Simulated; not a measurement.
**PbBrF: one candidate structure**

Aim: relax PbBrF from this start, structure reported for this formula (P4/nmm, No. 129), and see where it ends.

Program: an electronic-structure code. Level of theory: DFT PBE, scalar-relativistic, plane waves, PAW. These are calculated values, not measurements.

1 further run of the same task is left out (it didn't finish).

## (1) The system as given

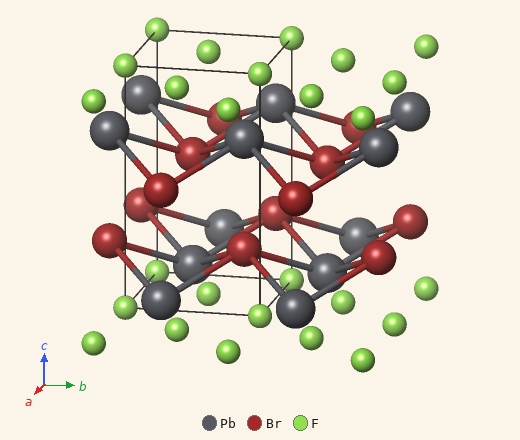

The starting structure, seen slightly off an axis (lead dark grey, bromine red, fluorine green). 2×2×1 cells are drawn. Atoms on the faces are drawn again on the opposite ones.

Structure file:

```
CELL_PARAMETERS angstrom
4.18000 0.00000 0.00000
0.00000 4.18000 0.00000
0.00000 0.00000 7.59000
ATOMIC_POSITIONS crystal
Pb 0.00000 0.50000 0.19500
Pb 0.50000 0.00000 0.80500
Br 0.00000 0.50000 0.65000
Br 0.50000 0.00000 0.35000
F 0.50000 0.50000 0.00000
F 0.00000 0.00000 0.00000
```

## (2) Quick check of gap, pressure and forces

Input file input.yaml:

```yaml
crystal:
  lattice:
    - [4.18, 0.0, 0.0]
    - [0.0, 4.18, 0.0]
    - [0.0, 0.0, 7.59]
  atoms:
    - { symbol: Pb, position: [0.0, 0.5, 0.195] }
    - { symbol: Pb, position: [0.5, 0.0, 0.805] }
    - { symbol: Br, position: [0.0, 0.5, 0.65] }
    - { symbol: Br, position: [0.5, 0.0, 0.35] }
    - { symbol: F, position: [0.5, 0.5, 0.0] }
    - { symbol: F, position: [0.0, 0.0, 0.0] }
basis:
  ecutwfc: 420
kpoints:
  mp_grid: { grid: [4, 4, 4] }
hamiltonian:
  xc: pbe
scf:
  occupations: { method: gaussian, width: 0.1 }
  lower_state_search: "off"
output:
  forces: true
  stress: true
  eigenvalues: true
```

The run is started by

```console
$ dft run input.yaml --threads 1 --pin off --max-ram 2560MiB --backend cpu --events-out ev --progress --plain --runs-dir out
```

The program printed:

```text
Warning: RAYON_NUM_THREADS=1 ignored (pool sized by the plan → 1); use --threads N
Engine: dft, aarch64-unknown-linux-gnu
Pseudopotentials: kind: paw
Pseudopotential: Pb, paw, valence charge 14, recommended cutoff 420 eV (normal), Pb.paw
Pseudopotential: Br, paw, valence charge 7, recommended cutoff 420 eV (normal), Br.paw
Pseudopotential: F, paw, valence charge 7, recommended cutoff 420 eV (normal), F.paw
Functional definition: PBE
  parameter kappa = 0.804
  parameter beta = 0.06672455060314922
  exchange = pbe_x(kappa = kappa, mu = beta*pi^2/3)
  correlation = pbe_c(beta = beta)
Crystal: 6 atoms, lattice volume = 132.616 Å³
Basis set: ecut = 420 eV, 2577 PW (Γ), exchange–correlation on 60×60×108 points (8 copies of the dense FFT grid, shifted against one another)
Bands: 34, of which v1, the nominal top of the filled ones, is band 28 counted from 1 (27 counted from 0)
Symmetry: 16 space group operations
Space group: P4/nmm (ITA 129), of the structure as read, at distance tolerance 5.1e-5 Å
k-points: 18 of 64
Non-local potential: Pb, projectors of the file, l = 0: 2, l = 1: 2, l = 2: 2, l = 3: 2
Non-local potential: Br, projectors of the file, l = 0: 2, l = 1: 2, l = 2: 2
Non-local potential: F, projectors of the file, l = 0: 2, l = 1: 2, l = 2: 1
PAW form: soft (Blöchl's): semilocal exchange-correlation on the pseudo side does not see the compensation charge
PAW one-centre angular grid: Pb, 590 points (default); XC on 64 Gauss nodes
PAW one-centre angular grid: Br, 110 points (default); XC on 64 Gauss nodes
PAW one-centre angular grid: F, 110 points (default); XC on 64 Gauss nodes
Initial density: superposition of atomic densities (neutral atoms: chi_scale 0, normalization atom), corrected by the library's trained network
Initial wavefunctions: pseudopotential atomic-orbital guess
Functional: x = pbe(κ = 0.804, μ = 0.2195149727645171), c = pbe(β = 0.06672455060314922)
SCF iter   1: F=—  HF=-31000.283870 eV  |F-HF|=—  |Δ(HF+E_count)|=         —  Δρ=9.34e-4  dr2=8.17e-4  ethr=1.77e-3  ⟨swp⟩=7.1  Hψ=2676  notcnv=0
preconditioner: auto → Resta (q_TF=auto, 2.363 Å⁻¹)  ε∞=3.7  [insulator: Δε(μ)=2.600 eV  Ē_g=14.557 eV  σ=0.100 eV  W_gap=1.00  n_scr=36 (ndim 8)  ℏωp=24.1 eV  f_vac=0.002  D(μ)=0.00/eV (n_scr^D=0)  ε∞_Penn≈3.7]
SCF iter   2: F=—  HF=-31000.285002 eV  |F-HF|=—  |Δ(HF+E_count)|=   1.13e-3  Δρ=5.33e-4  dr2=2.04e-4  ethr=1.46e-6  ⟨swp⟩=3.3  Hψ=1464  notcnv=0
SCF iter   3: F=—  HF=-31000.285427 eV  |F-HF|=—  |Δ(HF+E_count)|=   4.25e-4  Δρ=2.58e-4  dr2=7.01e-5  ethr=3.65e-7  ⟨swp⟩=2.0  Hψ=1083  notcnv=0
automatic band count: iteration 3 solves 33 bands in place of 34: the levels show a gap, and the empty bands left out lie too high to hold charge; the band table lists the bands solved (type scf.n_extra_bands for more)
SCF iter   4: F=—  HF=-31000.285311 eV  |F-HF|=—  |Δ(HF+E_count)|=   1.16e-4  Δρ=6.97e-5  dr2=3.97e-6  ethr=1.25e-7  ⟨swp⟩=2.0  Hψ=1072  notcnv=0
SCF iter   5: F=—  HF=-31000.285313 eV  |F-HF|=—  |Δ(HF+E_count)|=   2.25e-6  Δρ=2.01e-5  dr2=3.77e-7  ethr=7.09e-9  ⟨swp⟩=2.0  Hψ=1079  notcnv=0
SCF iter   6: F=-31000.285314 eV  HF=-31000.285314 eV  |F-HF|=4.00e-8  |Δ(HF+E_count)|=   6.59e-7  Δρ=4.86e-6  dr2=3.06e-8  ethr=1.79e-10  ⟨swp⟩=8.4  Hψ=2911  notcnv=0
SCF 1 converged in 6 iterations: F = -31000.285314 eV  dr2 = 3.06e-8
SCF converged after 6 iterations
Free energy (F): -31000.285314 eV
Harris-Foulkes:  -31000.285314 eV  (|F-HF|=4.00e-8)
Internal energy: -31000.285314 eV  (E = F + TS)
E sigma→0 (E₀):  -31000.285314 eV
Fermi energy:    7.333162 eV
--- Per-component energies (eV) ---
  E_band       = -195.842566
  E_kinetic    = 1251.594743
  E_local      = -4375.789193  (includes V_loc(G=0)·N_el)
  E_nonlocal   = 987.874377
  E_hartree    = 1715.021748
  E_xc         = -1132.216740
  E_vxc        = -678.579995  (∫ρ·V_xc dr)
  E_paw        = -25697.492649  (= ΣΔE_a)
  E_vpaw       = -810.989135  (= ΣTr[D̂ρ^β])
  E_aug_tail   = 0.004182  (compensation charges beyond the density's cutoff)
  E_ewald      = -3749.281781
  E_smearing   = -0.000000  (= −TS)
  E_closure    = -0.000000  (closes the sum)
  Σ components = -31000.285314   (vs F -31000.285314, Δ=0.00e0)
--- Forces (eV/Å), atoms counted from 1 ---
  atom   1  Pb     0.00000000     0.00000000    -0.01686848
  atom   2  Pb     0.00000000     0.00000000     0.01686848
  atom   3  Br     0.00000000     0.00000000    -0.10361742
  atom   4  Br     0.00000000     0.00000000     0.10361742
  atom   5  F      0.00000000     0.00000000    -0.00000000
  atom   6  F      0.00000000     0.00000000     0.00000000
  max |Σ_I F_I| component: 2.08e-17 eV/Å
--- Stress (GPa, compression-positive) ---
        2.263258       0.000000       0.000000
        0.000000       2.263258       0.000000
        0.000000       0.000000       2.220786
  P = ⅓ Tr σ = 2.2491 GPa (22.491 kbar)
--- Band table (eV; the first three rows and the last of 18) ---
  k-point 0: bands = ["-15.9860", "-15.6135", "-9.5864", "-9.5654", "-9.5612", "-9.5612", "-9.5486", "-9.5159", "-9.5159", "-9.5083", "-9.4960", "-9.4439", "-7.6599", "-7.1543", "-1.0295", "0.2518", "1.8138", "1.8138", "2.9186", "3.2149", "3.2149", "3.7624", "4.0796", "4.4973", "4.4973", "5.0466", "5.0466", "5.7013", "9.6574", "10.6109", "11.9553", "11.9553", "12.6430"]
  k-point 1: bands = ["-15.9859", "-15.6135", "-9.5809", "-9.5655", "-9.5604", "-9.5604", "-9.5529", "-9.5167", "-9.5167", "-9.5082", "-9.4961", "-9.4437", "-7.6697", "-7.1476", "-0.9223", "0.0744", "1.8263", "1.8263", "2.9184", "3.2135", "3.2135", "3.6482", "4.3533", "4.3805", "4.3805", "5.1613", "5.1613", "5.8675", "9.0871", "10.5059", "12.0307", "12.0307", "12.5525"]
  k-point 2: bands = ["-15.9859", "-15.6135", "-9.5720", "-9.5657", "-9.5605", "-9.5596", "-9.5596", "-9.5175", "-9.5175", "-9.5081", "-9.4962", "-9.4436", "-7.6792", "-7.1413", "-0.7664", "-0.1466", "1.8388", "1.8388", "2.9182", "3.2121", "3.2121", "3.5759", "4.2901", "4.2901", "4.6092", "5.2494", "5.2494", "6.0339", "8.6324", "10.2794", "12.1596", "12.1596", "12.3978"]
  k-point 17: bands = ["-15.7843", "-15.7843", "-9.6008", "-9.6008", "-9.5259", "-9.5259", "-9.5257", "-9.5257", "-9.4853", "-9.4853", "-9.4513", "-9.4513", "-7.0227", "-7.0227", "-1.0387", "-1.0387", "1.6947", "1.6947", "3.0973", "3.0973", "3.4377", "3.4377", "3.7576", "3.7576", "3.9461", "3.9461", "4.9118", "4.9118", "10.8112", "10.8112", "11.0574", "11.0574", "11.9750"]
```

Wall time 6.1 s (1 thread of Arm Neoverse V1, shared host); peak memory 0.38 GiB.

Read-out: pressure 2.2 GPa, largest force 0.10 eV/Å, gap on this mesh 2.60 eV. By this gap the next run takes a mesh of 6×6×4 and a smearing of 0.02 eV.

(Continued in part 2 of 3.)
